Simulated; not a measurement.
# GaBH2 (singlet): density functionals in def2-QZVPP

Aim: run GaBH2 (singlet) with a set of functionals in one basis and compare levels, spin and time.

Computed with an electronic-structure code, Gaussian basis. Level: def2-QZVPP, all electrons in the functionals, frozen cores in the correlation of double hybrids and RPA.

To be run: PBE, BLYP, r2SCAN, B97M-V, PBE0, B3LYP, wB97M-V, B2PLYP.

2 further runs of the same task are left out: 2 set aside as unsound or not needed.

## (1) What is computed

The geometry is a PBE0/def2-TZVP stationary point (not a proven minimum). No spin-orbit coupling is included. The filled d shell of Ga may be among the frozen orbitals whatever the setting's name suggests; the logs give the count.

4 atoms, charge 0, spin multiplicity 1.

Atoms are counted from 1 here; the program's logs count them from 0.

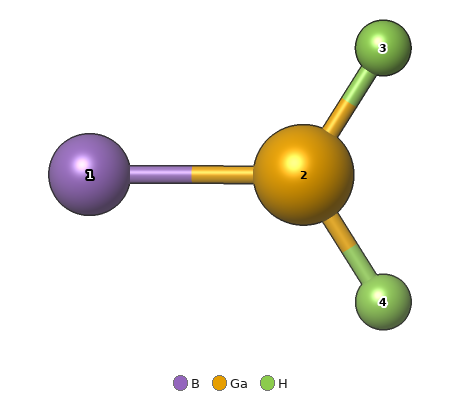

The geometry (boron purple, gallium amber, hydrogen green); atoms are numbered from 1 in the order of the file.

As a file:

```mol
BGaH2
  3D, bonds by distance, orders not assigned

  4  3  0  0  0  0  0  0  0  0999 V2000
    0.0000    0.0000    1.9774 B   0  0
    0.0000    0.0000   -0.2744 Ga  0  0
    0.0000    1.3414   -1.1142 H   0  0
    0.0000   -1.3414   -1.1142 H   0  0
  1  2  8  0
  2  3  8  0
  2  4  8  0
M  END
```

No dispersion term is added; B97M-V, wB97M-V hold VV10 nonlocal correlation. B3LYP takes the VWN-RPA correlation.

## (2) PBE (unrestricted)

Contents of in.yaml:

```yaml
crystal:
  periodic: [false, false, false]
  atoms:
    - {symbol: B, position_ang: [0.000000, 0.000000, 1.977386]}
    - {symbol: Ga, position_ang: [0.000000, 0.000000, -0.274391]}
    - {symbol: H, position_ang: [0.000000, 1.341449, -1.114220]}
    - {symbol: H, position_ang: [0.000000, -1.341449, -1.114220]}
basis:
  gaussian: {orbitals: "def2-QZVPP.json"}
magnetization: {spin_polarized: true, initial_magnetization: 0}
hamiltonian: {xc: {name: PBE}}
output: {orbitals: {seedname: orbitals}}
```

Started as:

```
$ dft run in.yaml --threads 1 --pin off --events-out ev --progress --plain --max-ram 2393MiB
```

Log:

```text
Functional definition: PBE
  name "PBE"
  cite "Perdew, Burke & Ernzerhof, Phys. Rev. Lett. 77, 3865 (1996) doi:10.1103/PhysRevLett.77.3865"
  parent pbe
  parameter kappa = 0.804
  parameter beta = 0.06672455060314922
  exchange = pbe_x(kappa = kappa, mu = beta*pi^2/3)
  correlation = pbe_c(beta = beta)
834 factors; their error is unknown
mean field evaluation 1: about -53072.2081 eV, gradient 2.4e1 eV
mean field evaluation 2: about -53071.5858 eV, gradient 3.9e1 eV
mean field evaluation 4: about -53073.7628 eV, gradient 6.9e-1 eV
mean field evaluation 8: about -53073.7654 eV, gradient 1.7e-2 eV
mean field evaluation 16: about -53073.8354 eV, gradient 6.3e-1 eV
mean field evaluation 32: about -53073.8100 eV, gradient 1.0e-1 eV
mean field evaluation 64: about -53072.9862 eV, gradient 1.9e-1 eV
mean field evaluation 96: about -53071.8472 eV, gradient 7.6e-1 eV
mean field -53073.98068702 eV, -1950.4328154117 hartree, gradient 3.1e-5 eV, S^2 0.712922; 15 other end points of the search recorded, 0 dependent functions left out
reference -53073.98073477 eV, -1950.4328171665 hartree; 19, 19 occupied and 187, 187 virtual orbitals, 834 factors
Total energy: -53073.98073477 eV, -1950.4328171665 hartree
```

It took 48 s on 1 thread of Arm Neoverse V1, shared host; peak memory 0.46 GiB.

From the report: ⟨S²⟩ of the determinant 0.713 (pure singlet: 0.00). The determinant is far from a pure spin state, so its energy mixes those of several spin states (harmless only where they are near-degenerate, as at dissociation).

## (3) BLYP (unrestricted)

Changes to in.yaml since step 2:

```diff
@@ -10,3 +10,2 @@
 magnetization: {spin_polarized: true, initial_magnetization: 0}
-hamiltonian: {xc: {name: PBE}}
-output: {orbitals: {seedname: orbitals}}
+hamiltonian: {xc: {name: BLYP}}
```

Launched as before.

Log:

```text
Functional definition: BLYP
  name "BLYP"
  cite "Becke, Phys. Rev. A 38, 3098 (1988) doi:10.1103/PhysRevA.38.3098"
  cite "Lee, Yang & Parr, Phys. Rev. B 37, 785 (1988) doi:10.1103/PhysRevB.37.785"
  parameter beta = 0.0042
  parameter a = 0.04918
  parameter b = 0.132
  parameter c = 0.2533
  parameter d = 0.349
  exchange = b88_x(beta = beta)
  correlation = lyp_c(a = a, b = b, c = c, d = d)
834 factors; their error is unknown
mean field evaluation 1: about -53082.9736 eV, gradient 2.6e1 eV
mean field evaluation 2: about -53082.2534 eV, gradient 4.1e1 eV
mean field evaluation 4: about -53084.7629 eV, gradient 7.2e-1 eV
mean field evaluation 8: about -53084.7655 eV, gradient 1.8e-2 eV
mean field evaluation 16: about -53084.8194 eV, gradient 6.0e-1 eV
mean field evaluation 32: about -53084.9161 eV, gradient 3.4e-5 eV
mean field evaluation 64: about -53083.9109 eV, gradient 1.8e-1 eV
mean field evaluation 96: about -53082.8387 eV, gradient 6.9e-1 eV
mean field -53084.91614769 eV, -1950.8346861791 hartree, gradient 1.5e-5 eV, S^2 0.644528; 14 other end points of the search recorded, 0 dependent functions left out
reference -53084.91646353 eV, -1950.8346977861 hartree; 19, 19 occupied and 187, 187 virtual orbitals, 834 factors
Total energy: -53084.91646353 eV, -1950.8346977861 hartree
```

Run time: 52 s. Hardware: 1 thread of Arm Neoverse V1, shared host; peak memory 0.45 GiB.

From the report: ⟨S²⟩ of the determinant 0.645 (pure singlet: 0.00). The determinant is far from a pure spin state, so its energy mixes those of several spin states (harmless only where they are near-degenerate, as at dissociation).

## (4) r2SCAN (unrestricted)

Changes to in.yaml since step 3:

```diff
@@ -10,2 +10,2 @@
 magnetization: {spin_polarized: true, initial_magnetization: 0}
-hamiltonian: {xc: {name: BLYP}}
+hamiltonian: {xc: {name: r2SCAN}}
```

Same command.

Log:

```text
Functional definition: r2SCAN
  name "r2SCAN"
  cite "Furness, Kaplan, Ning, Perdew & Sun, J. Phys. Chem. Lett. 11, 8208 (2020) doi:10.1021/acs.jpclett.0c02405"
  cite "Furness, Kaplan, Ning, Perdew & Sun, J. Phys. Chem. Lett. 11, 9248 (2020) doi:10.1021/acs.jpclett.0c03077"
  parent r2scan
  parameter k0 = 0.174
  parameter k1 = 0.065
  parameter a1 = 4.9479
  exchange = r2scan_x(k0 = k0, k1 = k1, a1 = a1)
  correlation = r2scan_c
834 factors; their error is unknown
mean field evaluation 1: about -53081.0479 eV, gradient 1.8e1 eV
mean field evaluation 2: about -53080.9598 eV, gradient 2.7e1 eV
mean field evaluation 4: about -53081.9634 eV, gradient 5.5e-1 eV
mean field evaluation 8: about -53081.9588 eV, gradient 9.6e-2 eV
mean field evaluation 16: about -53082.0771 eV, gradient 1.0e0 eV
mean field evaluation 32: about -53082.1339 eV, gradient 4.0e-1 eV
mean field evaluation 64: about -53081.9589 eV, gradient 7.2e-4 eV
mean field evaluation 96: about -53082.0194 eV, gradient 4.8e-1 eV
mean field evaluation 128: about -53081.4546 eV, gradient 7.1e-1 eV
mean field evaluation 160: about -53082.2248 eV, gradient 2.2e0 eV
mean field -53082.36935538 eV, -1950.7410932881 hartree, gradient 1.9e-5 eV, S^2 0.812144; 14 other end points of the search recorded, 0 dependent functions left out
reference -53082.36937710 eV, -1950.7410940860 hartree; 19, 19 occupied and 187, 187 virtual orbitals, 834 factors
Total energy: -53082.36937710 eV, -1950.7410940860 hartree
```

Run time: 2.6 min. Hardware: 1 thread of Arm Neoverse V1, shared host; peak memory 0.59 GiB.

From the report: ⟨S²⟩ of the determinant 0.812 (pure singlet: 0.00). The determinant is far from a pure spin state, so its energy mixes those of several spin states (harmless only where they are near-degenerate, as at dissociation).

## (5) B97M-V (unrestricted)

Changes to in.yaml since step 4:

```diff
@@ -10,2 +10,2 @@
 magnetization: {spin_polarized: true, initial_magnetization: 0}
-hamiltonian: {xc: {name: r2SCAN}}
+hamiltonian: {xc: {name: B97M-V}}
```

The command is unchanged.

Log:

```text
Functional definition: B97M-V
  name "B97M-V"
  cite "Mardirossian & Head-Gordon, J. Chem. Phys. 142, 074111 (2015) doi:10.1063/1.4907719"
  cite "Becke, J. Chem. Phys. 107, 8554 (1997) doi:10.1063/1.475007"
  cite "Vydrov & Van Voorhis, J. Chem. Phys. 133, 244103 (2010) doi:10.1063/1.3521275"
  # Of w^i u^j: cxij and so on, Table III.
  parameter cx00 = 1.000
  parameter cx01 = 1.308
  parameter cx02 = 1.901
  parameter cx10 = 0.416
  parameter cx11 = 3.070
  parameter css00 = 1.000
  parameter css02 = -1.855
  parameter css10 = -5.668
  parameter css32 = -20.497
  parameter css42 = -20.364
  parameter cos00 = 1.000
  parameter cos01 = 1.573
  parameter cos03 = -6.298
  parameter cos10 = 2.535
  parameter cos32 = -6.427
  parameter b = 6.0
  parameter c = 0.01
  gx(w, u) = cx00 + cx01*u + cx02*u^2 + (cx10 + cx11*u)*w
  gss(w, u) = css00 + css02*u^2 + css10*w + (css32*w^3 + css42*w^4)*u^2
  gos(w, u) = cos00 + cos01*u + cos03*u^3 + cos10*w + cos32*w^3*u^2
  exchange = spin_sum(e_x_unif_s*gx(b97_w, b97_u_x))
  correlation = spin_sum(e_c_pw_mod_same_spin*gss(b97_w, b97_u_same))
      + integral(e_c_pw_mod_opposite_spin*gos(b97_w_opposite, b97_u_opposite)) + vv10(b, c)
834 factors; their error is unknown
mean field evaluation 1: about -53072.2436 eV, gradient 1.7e1 eV
mean field evaluation 2: about -53072.5660 eV, gradient 2.1e1 eV
mean field evaluation 4: about -53073.3345 eV, gradient 6.0e-1 eV
mean field evaluation 8: about -53073.3320 eV, gradient 3.7e-2 eV
mean field evaluation 16: about -53073.3827 eV, gradient 7.2e-1 eV
mean field evaluation 32: about -53073.3404 eV, gradient 1.9e-2 eV
mean field evaluation 64: about -53072.3532 eV, gradient 4.0e-2 eV
mean field evaluation 96: about -53071.9907 eV, gradient 5.5e0 eV
mean field -53073.43398403 eV, -1950.4127244477 hartree, gradient 1.2e-5 eV, S^2 0.517163; 15 other end points of the search recorded, 0 dependent functions left out
reference -53073.43405399 eV, -1950.4127270186 hartree; 19, 19 occupied and 187, 187 virtual orbitals, 834 factors
Total energy: -53073.43405399 eV, -1950.4127270186 hartree
```

It took 3.3 min on 1 thread of Arm Neoverse V1, shared host; peak memory 0.65 GiB.

From the report: ⟨S²⟩ of the determinant 0.517 (pure singlet: 0.00). The determinant is far from a pure spin state, so its energy mixes those of several spin states (harmless only where they are near-degenerate, as at dissociation).

## (6) PBE0 (unrestricted)

Changes to in.yaml since step 5:

```diff
@@ -10,2 +10,3 @@
 magnetization: {spin_polarized: true, initial_magnetization: 0}
-hamiltonian: {xc: {name: B97M-V}}
+hamiltonian: {xc: {name: PBE0}}
+output: {orbitals: {seedname: orbitals}}
```

Launched as before.

Log:

```text
Functional definition: PBE0
  name "PBE0"
  cite "Adamo & Barone, J. Chem. Phys. 110, 6158 (1999) doi:10.1063/1.478522"
  cite "Perdew, Burke & Ernzerhof, Phys. Rev. Lett. 77, 3865 (1996) doi:10.1103/PhysRevLett.77.3865"
  parent pbe
  parameter a = 0.25
  parameter kappa = 0.804
  parameter beta = 0.06672455060314922
  exchange = (1 - a)*pbe_x(kappa = kappa, mu = beta*pi^2/3) + a*exact_x
  correlation = pbe_c(beta = beta)
901 factors; their error is unknown
mean field evaluation 1: about -53074.1230 eV, gradient 1.5e1 eV
mean field evaluation 2: about -53074.3618 eV, gradient 1.8e1 eV
mean field evaluation 4: about -53074.7749 eV, gradient 4.1e-1 eV
mean field evaluation 8: about -53074.9253 eV, gradient 6.8e-3 eV
mean field evaluation 16: about -53075.0087 eV, gradient 6.6e-1 eV
mean field evaluation 32: about -53075.0105 eV, gradient 1.9e-3 eV
mean field -53075.17153168 eV, -1950.4765781459 hartree, gradient 2.4e-5 eV, S^2 0.717393; 6 other end points of the search recorded, 0 dependent functions left out
reference -53075.17156800 eV, -1950.4765794807 hartree; 19, 19 occupied and 187, 187 virtual orbitals, 901 factors
Total energy: -53075.17156800 eV, -1950.4765794807 hartree
```

Run time: 46 s. Hardware: 1 thread of Arm Neoverse V1, shared host; peak memory 0.66 GiB.

From the report: ⟨S²⟩ of the determinant 0.717 (pure singlet: 0.00). The determinant is far from a pure spin state, so its energy mixes those of several spin states (harmless only where they are near-degenerate, as at dissociation).

## (7) B3LYP (unrestricted)

Changes to in.yaml since step 6:

```diff
@@ -10,3 +10,2 @@
 magnetization: {spin_polarized: true, initial_magnetization: 0}
-hamiltonian: {xc: {name: PBE0}}
-output: {orbitals: {seedname: orbitals}}
+hamiltonian: {xc: {name: B3LYP}}
```

The command is unchanged.

Log:

```text
Functional definition: B3LYP
  name "B3LYP"
  cite "Stephens, Devlin, Chabalowski & Frisch, J. Phys. Chem. 98, 11623 (1994) doi:10.1021/j100096a001"
  cite "Becke, Phys. Rev. A 38, 3098 (1988) doi:10.1103/PhysRevA.38.3098"
  cite "Lee, Yang & Parr, Phys. Rev. B 37, 785 (1988) doi:10.1103/PhysRevB.37.785"
  cite "Vosko, Wilk & Nusair, Can. J. Phys. 58, 1200 (1980) doi:10.1139/p80-159"
  parameter a0 = 0.2
  parameter ax = 0.72
  parameter ac = 0.81
  exchange = (1 - a0 - ax)*slater_x + ax*b88_x + a0*exact_x
  correlation = (1 - ac)*vwn_rpa_c + ac*lyp_c
896 factors; their error is unknown
mean field evaluation 1: about -53083.6737 eV, gradient 1.8e1 eV
mean field evaluation 2: about -53083.8956 eV, gradient 2.3e1 eV
mean field evaluation 4: about -53084.5576 eV, gradient 4.2e-1 eV
mean field evaluation 8: about -53084.6764 eV, gradient 2.6e-1 eV
mean field evaluation 16: about -53084.7401 eV, gradient 4.8e-1 eV
mean field evaluation 32: about -53084.8340 eV, gradient 2.6e-5 eV
mean field -53084.83399943 eV, -1950.8316672861 hartree, gradient 2.6e-5 eV, S^2 0.634374; 8 other end points of the search recorded, 0 dependent functions left out
reference -53084.83423888 eV, -1950.8316760860 hartree; 19, 19 occupied and 187, 187 virtual orbitals, 896 factors
Total energy: -53084.83423888 eV, -1950.8316760860 hartree
```

It took 52 s on 1 thread of Arm Neoverse V1, shared host; peak memory 0.62 GiB.

From the report: ⟨S²⟩ of the determinant 0.634 (pure singlet: 0.00). The determinant is far from a pure spin state, so its energy mixes those of several spin states (harmless only where they are near-degenerate, as at dissociation).

## (8) wB97M-V (unrestricted)

Changes to in.yaml since step 7:

```diff
@@ -10,2 +10,3 @@
 magnetization: {spin_polarized: true, initial_magnetization: 0}
-hamiltonian: {xc: {name: B3LYP}}
+hamiltonian: {xc: {name: wB97M-V}}
+output: {orbitals: {seedname: orbitals}}
```

Same command.

Log:

```text
Functional definition: wB97M-V
  name "wB97M-V"
  cite "Mardirossian & Head-Gordon, J. Chem. Phys. 144, 214110 (2016) doi:10.1063/1.4952647"
  cite "Becke, J. Chem. Phys. 107, 8554 (1997) doi:10.1063/1.475007"
  cite "Vydrov & Van Voorhis, J. Chem. Phys. 133, 244103 (2010) doi:10.1063/1.3521275"
  # Of w^i u^j: cxij and so on, Table III.
  parameter omega = 0.3/bohr
  parameter cx = 0.15
  parameter cx01 = 1.007
  parameter cx10 = 0.259
  parameter css00 = 0.443
  parameter css04 = -1.437
  parameter css10 = -4.535
  parameter css20 = -3.390
  parameter css43 = 4.278
  parameter cos00 = 1.000
  parameter cos10 = 1.358
  parameter cos20 = 2.924
  parameter cos21 = -8.812
  parameter cos60 = -1.390
  parameter cos61 = 9.142
  parameter b = 6.0
  parameter c = 0.01
  gx(w, u) = 1 - cx + cx01*u + cx10*w
  gss(w, u) = css00 + css04*u^4 + css10*w + css20*w^2 + css43*w^4*u^3
  gos(w, u) = cos00 + cos10*w + (cos20 + cos21*u)*w^2 + (cos60 + cos61*u)*w^6
  exchange = spin_sum(e_x_unif_sr(omega)*gx(b97_w, b97_u_x)) + cx*exact_x_sr(omega) + exact_x_lr(omega)
  correlation = spin_sum(e_c_pw_mod_same_spin*gss(b97_w, b97_u_same))
      + integral(e_c_pw_mod_opposite_spin*gos(b97_w_opposite, b97_u_opposite)) + vv10(b, c)
896 factors; their error is unknown
195 factors; integrals over basis functions are off by at most 3.4e-5 eV
mean field evaluation 1: about -53078.8869 eV, gradient 1.3e1 eV
mean field evaluation 2: about -53079.3704 eV, gradient 1.3e1 eV
mean field evaluation 4: about -53079.6120 eV, gradient 5.3e-1 eV
mean field evaluation 8: about -53079.7055 eV, gradient 2.0e-1 eV
mean field evaluation 16: about -53079.7056 eV, gradient 3.9e-5 eV
mean field evaluation 32: about -53079.7056 eV, gradient 6.7e-6 eV
mean field -53079.70559771 eV, -1950.6432019992 hartree, gradient 6.5e-6 eV, S^2 0.014095; 6 other end points of the search recorded, 0 dependent functions left out
reference -53079.70565302 eV, -1950.6432040316 hartree; 19, 19 occupied and 187, 187 virtual orbitals, 896 factors
Total energy: -53079.70565302 eV, -1950.6432040316 hartree
```

Run time: 2.8 min. Hardware: 1 thread of Arm Neoverse V1, shared host; peak memory 0.84 GiB.

From the report: ⟨S²⟩ of the determinant 0.014 (pure singlet: 0.00).

## (9) B2PLYP (unrestricted)

Changes to in.yaml since step 8:

```diff
@@ -10,3 +10,3 @@
 magnetization: {spin_polarized: true, initial_magnetization: 0}
-hamiltonian: {xc: {name: wB97M-V}}
-output: {orbitals: {seedname: orbitals}}
+hamiltonian: {xc: {name: B2PLYP}}
+correlation: {electrons: outside_noble_gas}
```

Same command.

Log:

```text
Functional definition: B2PLYP
  name "B2PLYP"
  cite "Grimme, J. Chem. Phys. 124, 034108 (2006) doi:10.1063/1.2148954"
  cite "Becke, Phys. Rev. A 38, 3098 (1988) doi:10.1103/PhysRevA.38.3098"
  cite "Lee, Yang & Parr, Phys. Rev. B 37, 785 (1988) doi:10.1103/PhysRevB.37.785"
  parameter a = 0.53
  parameter c = 0.27
  exchange = (1 - a)*b88_x + a*exact_x
  correlation = (1 - c)*lyp_c + c*(mp2_os + mp2_ss)
1293 factors; integrals over basis functions are off by at most 1.0e-3 eV
mean field evaluation 1: about -53068.9341 eV, gradient 1.0e1 eV
mean field evaluation 2: about -53068.9450 eV, gradient 1.0e1 eV
mean field evaluation 4: about -53069.4974 eV, gradient 2.0e0 eV
mean field evaluation 8: about -53069.5105 eV, gradient 1.0e-1 eV
mean field evaluation 16: about -53069.5106 eV, gradient 2.2e-5 eV
mean field evaluation 32: about -53069.7675 eV, gradient 3.0e-3 eV
mean field evaluation 64: about -53069.7636 eV, gradient 1.7e-1 eV
mean field -53069.76747839 eV, -1950.2779828503 hartree, gradient 3.0e-6 eV, S^2 0.714531; 8 other end points of the search recorded, 0 dependent functions left out
15 core orbitals not correlated: weight in the atoms' cores, before any rotation towards them, 0.997 or more for the frozen orbitals, at most 0.002 for the correlated occupied ones
reference -53069.76762942 eV, -1950.2779884008 hartree; 4, 4 occupied and 187, 187 virtual orbitals, 1293 factors
second order -4.62500446 eV of doubles, -0.00000000 eV of singles
Total energy: -53071.01638063 eV, -1950.3238791611 hartree
```

Wall time 61 s (1 thread of Arm Neoverse V1, shared host); peak memory 0.56 GiB.

From the report: ⟨S²⟩ of the determinant 0.715 (pure singlet: 0.00). The determinant is far from a pure spin state, so its energy mixes those of several spin states (harmless only where they are near-degenerate, as at dissociation).

## (10) Side by side

| functional | energy (eV) | ⟨S²⟩ | time |
| --- | --- | --- | --- |
| PBE | -53073.9807 | 0.713 | 48 s |
| BLYP | -53084.9165 | 0.645 | 52 s |
| r2SCAN | -53082.3694 | 0.812 | 2.6 min |
| B97M-V | -53073.4341 | 0.517 | 3.3 min |
| PBE0 | -53075.1716 | 0.717 | 46 s |
| B3LYP | -53084.8342 | 0.634 | 52 s |
| wB97M-V | -53079.7057 | 0.014 | 2.8 min |
| B2PLYP | -53071.0164 | 0.715 | 61 s |

Orbital levels of the runs that wrote orbitals: PBE HOMO -5.17, LUMO -3.83 eV; PBE0 HOMO -6.19, LUMO -2.87 eV; wB97M-V HOMO -7.78, LUMO -1.42 eV.

## (11) What came out

| quantity | value |
| --- | --- |
| spread of total energies | 13.9 eV |
| quickest, slowest | PBE0 46 s, B97M-V 3.3 min |

In words: Total energies of different functionals can't be ranked; only differences within one functional count.
